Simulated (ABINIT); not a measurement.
# A GW chain in ABINIT: BeTe (F-43m), part 2 of 3

Wanted: ground state, empty states, screening and self-energy for BeTe (F-43m).

ABINIT 10.8.3; PBE and many-body steps on it, plane waves. Known limits of the many-body steps: not at the basis limit; no spin-orbit coupling; coarse k mesh.

So far. Step 2 (Ground state): The gap is indirect, with the least direct gap 1.62 eV higher.

## Step 3: Bands along the symmetry lines

Level of this step: DFT, PBE, plane waves, norm-conserving pseudopotentials (ABINIT).

The cheap functional maps the bands first; the places of the edges decide which points the dearer methods must see.

Contents of run.abi:

```
acell 3*1.0 Angstrom
rprim 
  -0.000000000000 2.831458787600 2.831458787600
  2.831458787600 0.000000000000 2.831458787600
  2.831458787600 2.831458787600 0.000000000000
ntypat 2
znucl 4 52
natom 2
typat 1 2
xred 
  0.000000000000 0.000000000000 0.000000000000
  0.750000000000 0.750000000000 0.750000000000
pp_dirpath "pseudos"
pseudos "Be.upf, Te.upf"
ecut 49
iscf -2
irdden 1
kptopt 0
nkpt 50
kpt 
  0.00000000 0.00000000 0.00000000
  -0.06250000 -0.06250000 0.00000000
  -0.12500000 -0.12500000 0.00000000
  -0.18750000 -0.18750000 0.00000000
  -0.25000000 -0.25000000 0.00000000
  -0.31250000 -0.31250000 0.00000000
  -0.37500000 -0.37500000 0.00000000
  -0.43750000 -0.43750000 0.00000000
  -0.50000000 -0.50000000 0.00000000
  -0.48437500 -0.48437500 0.03125000
  -0.46875000 -0.46875000 0.06250000
  -0.45312500 -0.45312500 0.09375000
  -0.43750000 -0.43750000 0.12500000
  -0.42187500 -0.42187500 0.15625000
  -0.40625000 -0.40625000 0.18750000
  -0.39062500 -0.39062500 0.21875000
  -0.37500000 -0.37500000 0.25000000
  -0.37500000 0.00000000 0.37500000
  -0.32812500 0.00000000 0.32812500
  -0.28125000 0.00000000 0.28125000
  -0.23437500 0.00000000 0.23437500
  -0.18750000 0.00000000 0.18750000
  -0.14062500 0.00000000 0.14062500
  -0.09375000 0.00000000 0.09375000
  -0.04687500 0.00000000 0.04687500
  0.00000000 0.00000000 0.00000000
  0.00000000 0.00000000 0.06250000
  0.00000000 0.00000000 0.12500000
  0.00000000 0.00000000 0.18750000
  0.00000000 0.00000000 0.25000000
  0.00000000 0.00000000 0.31250000
  0.00000000 0.00000000 0.37500000
  0.00000000 0.00000000 0.43750000
  -0.00000000 -0.00000000 0.50000000
  -0.06250000 -0.03125000 0.46875000
  -0.12500000 -0.06250000 0.43750000
  -0.18750000 -0.09375000 0.40625000
  -0.25000000 -0.12500000 0.37500000
  -0.31250000 -0.15625000 0.34375000
  -0.37500000 -0.18750000 0.31250000
  -0.43750000 -0.21875000 0.28125000
  -0.50000000 -0.25000000 0.25000000
  -0.50000000 -0.28125000 0.21875000
  -0.50000000 -0.31250000 0.18750000
  -0.50000000 -0.34375000 0.15625000
  -0.50000000 -0.37500000 0.12500000
  -0.50000000 -0.40625000 0.09375000
  -0.50000000 -0.43750000 0.06250000
  -0.50000000 -0.46875000 0.03125000
  -0.50000000 -0.50000000 0.00000000
istwfk *1
nband 21
nbdbuf 2
tolwfr 1e-08
nstep 40
prtwf 0
prtvol 0
indata_prefix "in"
outdata_prefix "out"
tmpdata_prefix "tmp"
```

Started as:

```
$ OMP_NUM_THREADS=1 mpirun -n 8 abinit run.abi > log
```

Numbers of over 12 decimals in the logs are rounded to 6 here.

The log of the run:

```text
.Version 10.8.3 of ABINIT. v10.8.2 released Aug 2026.

 Symmetries : space group F-4 3 m (#216); Bravais cF (face-center cubic)
[... echo of the input left out ...]
== DATASET  1 ==================================================================
-   mpi_nproc: 8, omp_nthreads: 1 (-1 if OMP is not activated)

--- !DatasetInfo
iteration_state: {dtset: 1, }
dimensions: {natom: 2, nkpt: 50, mband: 21, nsppol: 1, nspinor: 1, nspden: 1, mpw: 5044, }
cutoff_energies: {ecut:  49.0, pawecutdg:  -1.0, }
electrons: {nelect:   2.80000000E+01, charge:   0.00000000E+00, occopt:   1.00000000E+00, tsmear:   1.00000000E-02, }

 Real(R)+Recip(G) space primitive vectors, cartesian coordinates (Bohr,Bohr^-1):
 R(1)=  0.0000000  5.3506816  5.3506816  G(1)= -0.0934460  0.0934460  0.0934460
 R(2)=  5.3506816  0.0000000  5.3506816  G(2)=  0.0934460 -0.0934460  0.0934460
 R(3)=  5.3506816  5.3506816  0.0000000  G(3)=  0.0934460  0.0934460 -0.0934460
 Unit cell volume ucvol=  3.0637783E+02 bohr^3
 Angles (23,13,12)=  6.00000000E+01  6.00000000E+01  6.00000000E+01 degrees

 getcut: wavevector=  0.0000  0.0000  0.0000  ngfft=  48  48  48
         ecut(hartree)=     49.000   => boxcut(ratio)=   2.01305

--- Pseudopotential description ------------------------------------------------
- Be Generated using ONCVPSP code by D. R. Hamann
-  4.00000   4.00000  171031                  znucl, zion, pspdat
12 -101130 1 -1 1358                          pspcod,pspxc,lmax,lloc,mmax
     nproj     2     2     0     0
  pspatm : epsatm=    2.91734590
         --- l  ekb(1:nproj) -->
             0   -8.382943   -2.922558
             1   -3.167566   -0.761548
 pspatm: atomic psp has been read  and splines computed

- Te Generated using ONCVPSP code by D. R. Hamann
- 52.00000  24.00000  220131                  znucl, zion, pspdat
12 -101130 3 -1 1294                          pspcod,pspxc,lmax,lloc,mmax
     nproj     2     2     2     2
  pspatm : epsatm=   28.89495404
         --- l  ekb(1:nproj) -->
             0    9.158100   -0.350391
[...]
pspatm: atomic psp has been read  and splines computed

--------------------------------------------------------------------------------

================================================================================
 prteigrs : about to open file out_EIG
 Non-SCF case, kpt    1 (  0.00000  0.00000  0.00000), residuals and eigenvalues=
  6.63E-09  3.36E-09  4.33E-09  7.36E-09  1.92E-09  1.48E-09  1.60E-09  4.94E-09
  1.03E-09  2.28E-09  5.79E-09  3.31E-09  3.54E-09  9.94E-09  2.29E-09  4.58E-09
  6.72E-09  3.05E-09  1.67E-09  1.06E-07  2.06E-06
 -5.6331E+00 -3.7967E+00 -3.7967E+00 -3.7967E+00 -3.4828E+00 -1.1245E+00
 -1.1245E+00 -1.1245E+00 -1.1241E+00 -1.1241E+00 -2.4206E-01  2.0590E-01
  2.0590E-01  2.0590E-01  3.3981E-01  3.3981E-01  3.3981E-01  3.4220E-01
[...]
Non-SCF case, kpt    3 ( -0.12500 -0.12500  0.00000), residuals and eigenvalues=
[...]
7.02E-09  2.92E-09  2.85E-09  2.83E-09  1.60E-05
[...]
Non-SCF case, kpt   49 ( -0.50000 -0.46875  0.03125), residuals and eigenvalues=
[...]
Non-SCF case, kpt   50 ( -0.50000 -0.50000  0.00000), residuals and eigenvalues=
[...]
-1.1243E+00 -1.1243E+00 -1.1242E+00 -1.1240E+00 -1.7689E-01  2.1555E-02
  1.1117E-01  1.1117E-01  2.8040E-01  3.0548E-01  5.6033E-01  5.6033E-01
[...]
--- !ResultsGS
iteration_state: {dtset: 1, }
comment   : Summary of ground state results
lattice_vectors:
- [ -0.0000000,   5.3506816,   5.3506816, ]
- [  5.3506816,   0.0000000,   5.3506816, ]
- [  5.3506816,   5.3506816,   0.0000000, ]
lattice_lengths: [   7.56701,    7.56701,    7.56701, ]
lattice_angles: [ 60.000,  60.000,  60.000, ] # degrees, (23, 13, 12)
lattice_volume:   3.0637783E+02
convergence: {deltae:  0.000E+00, res2:  0.000E+00, residm:  9.997E-09, diffor:  0.000E+00, }
etotal    :  -2.94661690E+02
entropy   :   0.00000000E+00
fermie    :   2.05900995E-01
cartesian_stress_tensor: null
pressure_GPa: null
xred      :
- [  0.0000E+00,   0.0000E+00,   0.0000E+00, Be]
- [  7.5000E-01,   7.5000E-01,   7.5000E-01, Te]
cartesian_forces: null
force_length_stats: {min: null, max: null, mean: null, }

 Integrated electronic density in atomic spheres:
 ------------------------------------------------
 Atom  Sphere_radius  Integrated_density
[...]
================================================================================

 ----iterations are completed or convergence reached----

 Mean square residual over all n,k,spin=   49.938E-10; max=  99.965E-10
 reduced coordinates (array xred) for    2 atoms
       0.000000000000      0.000000000000      0.000000000000
       0.750000000000      0.750000000000      0.750000000000

 cartesian coordinates (angstrom) at end:
    1      0.000000     0.000000     0.000000
    2      4.247188     4.247188     4.247188
 length scales=  1.889726125908  1.889726125908  1.889726125908 bohr
              =  1.000000000000  1.000000000000  1.000000000000 angstroms
 prteigrs : about to open file out_EIG
 Eigenvalues (hartree) for nkpt=  50  k points:
 kpt#   1, nband= 21, wtk=  1.00000, kpt=  0.0000  0.0000  0.0000 (reduced coord)
[...]
kpt#   2, nband= 21, wtk=  1.00000, kpt= -0.0625 -0.0625  0.0000 (reduced coord)
[...]
kpt#   3, nband= 21, wtk=  1.00000, kpt= -0.1250 -0.1250  0.0000 (reduced coord)
[...]
kpt#  49, nband= 21, wtk=  1.00000, kpt= -0.5000 -0.4687  0.0313 (reduced coord)
[...]
0.55705    0.55735    0.62465    0.66939    0.70004
 kpt#  50, nband= 21, wtk=  1.00000, kpt= -0.5000 -0.5000  0.0000 (reduced coord)
  -5.63307   -3.79667   -3.79667   -3.79667   -3.48279   -1.12456   -1.12429   -1.12429
  -1.12415   -1.12400   -0.17689    0.02155    0.11117    0.11117    0.28040    0.30548
   0.56033    0.56033    0.62708    0.67738    0.70328

== END DATASET(S) ==============================================================
================================================================================

 -outvars: echo values of variables after computation  --------
            nband          21
             nkpt          50
          spgroup         216
 [... the other variables as echoed above ...]

 Calculation completed.
```

The job ended after 24 s (8 MPI ranks of Arm Neoverse N1, shared host; peak memory 0.59 GiB; 3 min of CPU time).

This step gave:

* gap: 2.027 eV
* k of the valence top: 0, 0, 0
* k of the conduction bottom: -0.5, -0.5, 0
* least direct gap: 3.644 eV

The gap is 2.027 eV, as in the run before at this level.

The electronic bands at the labelled points (eV, zero at the top of the highest filled band):

```csv
point,band 11,band 12,band 13,band 14,band 15,band 16,band 17,band 18
Γ,-12.19,0.00,0.00,0.00,3.64,3.64,3.64,3.71
X,-10.42,-5.02,-2.58,-2.58,2.03,2.71,9.64,9.64
U,-10.44,-4.67,-3.78,-2.17,2.75,5.28,7.86,8.13
jump to K,-10.44,-4.67,-3.78,-2.17,2.75,5.28,7.86,8.13
Γ,-12.19,0.00,0.00,0.00,3.64,3.64,3.64,3.71
L,-10.89,-5.43,-1.10,-1.10,3.05,4.62,4.62,7.84
W,-10.39,-4.50,-3.60,-3.12,5.30,5.54,5.60,6.15
X,-10.42,-5.02,-2.58,-2.58,2.03,2.71,9.64,9.64
```

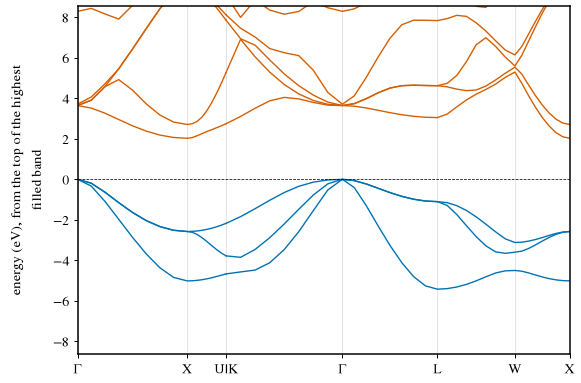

Electronic bands along the path; lines of filled and empty bands in two colours.

## Step 4: Empty states on the mesh, 4×4×4 mesh, 140 bands

The sums over transitions need many empty states on a uniform mesh; this step solves for them.

Contents of run.abi:

```
acell 3*1.0 Angstrom
rprim 
  -0.000000000000 2.831458787600 2.831458787600
  2.831458787600 0.000000000000 2.831458787600
  2.831458787600 2.831458787600 0.000000000000
ntypat 2
znucl 4 52
natom 2
typat 1 2
xred 
  0.000000000000 0.000000000000 0.000000000000
  0.750000000000 0.750000000000 0.750000000000
pp_dirpath "pseudos"
pseudos "Be.upf, Te.upf"
ecut 49
ngkpt 4 4 4
nshiftk 1
shiftk 0 0 0
kptopt 1
chksymbreak 0
irdden 1
istwfk *1
nband 140
prtvol 0
optdriver 6
gwr_task "HDIAGO"
paral_kgb 0
occopt 1
indata_prefix "in"
outdata_prefix "out"
tmpdata_prefix "tmp"
```

The log of the run:

```text
[banner, memory and clock lines left out]
.Version 10.8.3 of ABINIT. v10.8.2 released Aug 2026.

 Symmetries : space group F-4 3 m (#216); Bravais cF (face-center cubic)
[... echo of the input left out ...]
== DATASET  1 ==================================================================
-   mpi_nproc: 8, omp_nthreads: 1 (-1 if OMP is not activated)

--- !DatasetInfo
iteration_state: {dtset: 1, }
dimensions: {natom: 2, nkpt: 8, mband: 140, nsppol: 1, nspinor: 1, nspden: 1, mpw: 5044, }
cutoff_energies: {ecut:  49.0, pawecutdg:  -1.0, }
electrons: {nelect:   2.80000000E+01, charge:   0.00000000E+00, occopt:   1.00000000E+00, tsmear:   1.00000000E-02, }

.Using double precision arithmetic; gwpc =  8

- Reading GS density from: in_DEN

--- Pseudopotential description ------------------------------------------------
- Be Generated using ONCVPSP code by D. R. Hamann
-  4.00000   4.00000  171031                  znucl, zion, pspdat
12 -101130 1 -1 1358                          pspcod,pspxc,lmax,lloc,mmax
     nproj     2     2     0     0
  pspatm : epsatm=    2.91734590
         --- l  ekb(1:nproj) -->
             0   -8.382943   -2.922558
             1   -3.167566   -0.761548
 pspatm: atomic psp has been read  and splines computed

- Te Generated using ONCVPSP code by D. R. Hamann
- 52.00000  24.00000  220131                  znucl, zion, pspdat
12 -101130 3 -1 1294                          pspcod,pspxc,lmax,lloc,mmax
     nproj     2     2     2     2
  pspatm : epsatm=   28.89495404
         --- l  ekb(1:nproj) -->
             0    9.158100   -0.350391
             1    3.254928   -0.666646
             2   -3.247931   -0.911641
             3  -10.500497   -3.450012
 pspatm: atomic psp has been read  and splines computed

   8.90744399E+02                                ecore*ucvol(ha*bohr**3)

 Total charge density [el/Bohr^3]
)     Maximum=    5.7698E+00  at reduced coord.    0.0000    0.0000    0.0000
)     Minimum=    2.0220E-03  at reduced coord.    0.2500    0.2500    0.2500
   Integrated=    2.8000E+01

 === KS gaps after direct diagonalization ===
 Indirect band gap semiconductor
 Fundamental gap:     2.027 (eV)
   VBM:     5.603 (eV) at k: [ 0.0000E+00,  0.0000E+00,  0.0000E+00]
   CBM:     7.630 (eV) at k: [ 5.0000E-01,  5.0000E-01,  0.0000E+00]
 Direct gap:         3.644 (eV) at k: [ 0.0000E+00,  0.0000E+00,  0.0000E+00]

== END DATASET(S) ==============================================================

 -outvars: echo values of variables after computation  --------
           etotal      0.0000000000E+00
            nband         140
             nkpt           8
          spgroup         216
 [... the other variables as echoed above ...]

 Calculation completed.
```

Run time: 3.7 min. Hardware: 8 MPI ranks; peak memory 11 GiB.

This step gave:

* gap: 2.027 eV
* k of the valence top: 0, 0, 0
* k of the conduction bottom: 0.5, 0.5, 0
* least direct gap: 3.644 eV
* k points computed: 8
* lowest point of the top converged band, above the valence top: 96.8185 eV

On this mesh the gap is 2.027 eV.

## Step 5: Screening, 4×4×4 mesh, 132 bands, screening to 163.3 eV

The RPA dielectric matrix is built and inverted for each q.

This step: RPA screening on PBE, plane waves, norm-conserving pseudopotentials.

run.abi, as its differences from that of step 4:

```diff
@@ -20,10 +20,11 @@
 chksymbreak 0
-irdden 1
 istwfk *1
-nband 140
-prtvol 0
-optdriver 6
-gwr_task "HDIAGO"
-paral_kgb 0
 occopt 1
+irdwfk 1
+optdriver 3
+nband 132
+ecuteps 6
+inclvkb 2
+awtr 1
+symchi 1
 indata_prefix "in"
```

The log of the run:

```text
.Version 10.8.3 of ABINIT. v10.8.2 released Aug 2026.

 Symmetries : space group F-4 3 m (#216); Bravais cF (face-center cubic)
[... echo of the input left out ...]
== DATASET  1 ==================================================================
-   mpi_nproc: 8, omp_nthreads: 1 (-1 if OMP is not activated)

--- !DatasetInfo
iteration_state: {dtset: 1, }
dimensions: {natom: 2, nkpt: 8, mband: 132, nsppol: 1, nspinor: 1, nspden: 1, mpw: 5044, }
cutoff_energies: {ecut:  49.0, pawecutdg:  -1.0, }
electrons: {nelect:   2.80000000E+01, charge:   0.00000000E+00, occopt:   1.00000000E+00, tsmear:   1.00000000E-02, }

 SCREENING: Calculation of the susceptibility and dielectric matrices

 Based on a program developped by R.W. Godby, V. Olevano, G. Onida, and L. Reining.
 Incorporated in ABINIT by V. Olevano, G.-M. Rignanese, and M. Torrent.
.Using double precision arithmetic ; gwpc =  8

[... cell and pseudopotentials left out ...]
--------------------------------------------------------------------------------

 ==== K-mesh for the wavefunctions ====
 Number of points in the irreducible wedge :     8
[... list of points left out ...]
 Together with 24 symmetry operations and time-reversal symmetry
 yields    64 points in the full Brillouin Zone.

 ==== Q-mesh for the screening function ====
 Number of points in the irreducible wedge :     8
[... list of points left out ...]
 Together with 24 symmetry operations and time-reversal symmetry
 yields    64 points in the full Brillouin Zone.

 setmesh: FFT mesh size selected  =    32x   32x   32
          total number of points  =        32768

 vcoul_init : cutoff-mode = AUXILIARY_FUNCTION
 q-points for optical limit:   1
     1)      0.000010    0.000020    0.000030

- screening: taking advantage of time-reversal symmetry
- Maximum band index for partially occupied states nbvw = 14
- Remaining bands to be divided among processors   nbcw = 118
- Number of bands treated by each node ~14

 Number of electrons calculated from density =   28.0000; Expected =   28.0000
 average of density, n =  0.091390
 r_s =    1.3772
 omega_plasma =   29.1612 [eV]

 calculating chi0 at frequencies [eV] :
  1    0.000000E+00    0.000000E+00
  2    0.000000E+00    2.916124E+01

--------------------------------------------------------------------------------
  q-point number  1        q = ( 0.000000, 0.000000, 0.000000) [r.l.u.]
--------------------------------------------------------------------------------
[... chi0 elements left out ...]
 For q-point:  0.000010 0.000020 0.000030
  dielectric constant =   8.9950
  dielectric constant without local fields =  10.3192

  Average fulfillment of the sum rule on Im[epsilon] for q-point    1 :     69.79  [%]
[... wings left out ...]
  q-point number  2        q = ( 0.250000, 0.000000, 0.000000) [r.l.u.]
--------------------------------------------------------------------------------
[... chi0 elements left out ...]
  Average fulfillment of the sum rule on Im[epsilon] for q-point    2 :     78.01  [%]

 [... 6 further q-points ...]
```

The job ended after 83 s (8 MPI ranks; peak memory 1.9 GiB; 10 min of CPU time).

This step gave:

* ε∞ with local fields, on this mesh, along the program's q direction: 8.995
* the same without local fields: 10.32
* plasma frequency: 29.16 eV
* plane waves in the screening matrix: 181

Local fields lower ε∞ by 13 %. On a Γ-centred mesh this coarse the value itself is usually too large, while a short band sum pulls it down.

(Continued in part 3 of 3.)

[Paths, hosts, dates, memory and timing lines, banners, echoed tables and standing remarks are left out of the program output.]

[Logs are printed without paths, hosts, clocks, repeated set-up lines and the standing remarks that a program may print on its own settings, such as how far it seeks lower states.]

[Runs of the session that timed out or met a known fault of the program may be left out.]

[Hosts, paths, dates, database ids (printed as entryN), source tags and the programs' standing remarks are cut or masked in the printed files.]

[G0W0 gaps are taken among the corrected bands and points alone; a level outside them can change the order at an edge.]

[Where the unnamed code stands beside ABINIT at settings called matched, ABINIT's density can come from a denser mesh and the files from another edition; pairs whose starting gaps differed by over 0.03 eV were left out, so agreement reads better than it is.]
